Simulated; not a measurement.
```xyz
8
Lattice="5.1295 0.0000 0.0000 0.0000 5.1295 0.0000 0.0000 0.0000 5.1295" Properties=species:S:1:pos:R:3 pbc="T T T"
Cl    2.5648    0.0000    0.0000
Cl    0.0000    2.5648    0.0000
Cl    0.0000    0.0000    2.5648
Cl    2.5648    2.5648    2.5648
Li    0.0000    0.0000    0.0000
Li    2.5648    2.5648    0.0000
Li    2.5648    0.0000    2.5648
Li    0.0000    2.5648    2.5648
```

Space group Fm-3m.

Method: the program Kohn-Sham DFT of a periodic cell, PBE, built-in PAW.

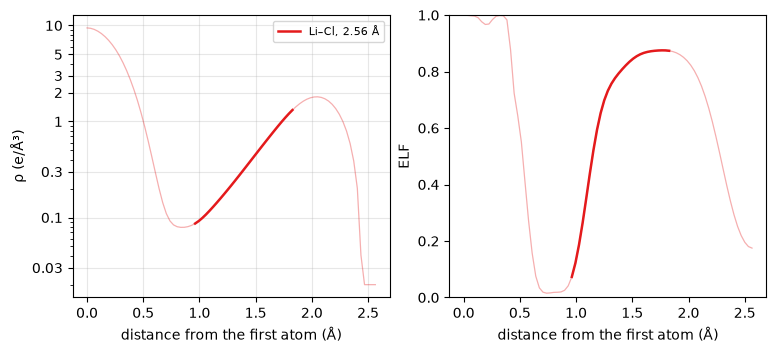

LiCl. Valence pseudo-density and electron localisation function along straight lines between neighbouring atoms. Thin, pale parts lie inside the atomic spheres.

The density is the valence pseudo-density of a PAW calculation; it isn't the true density close to the nuclei.

### What kind of bonding do the profiles show?

Li–Cl (2.56 Å): the density is about 0.22 e/Å³ at the midpoint; the ELF peaks at about 0.90 in the valence shell of Cl, 0.8 Å from its nucleus, and falls to about 0 next to Li; a largely ionic contact.

Time and hardware: the PBE single point behind this (2 atoms in its input) took 0.66 s (wall time) on 2 threads of Arm Neoverse V1, with a peak memory of 0.27 GiB. The host was shared with other jobs. The program was a development build.
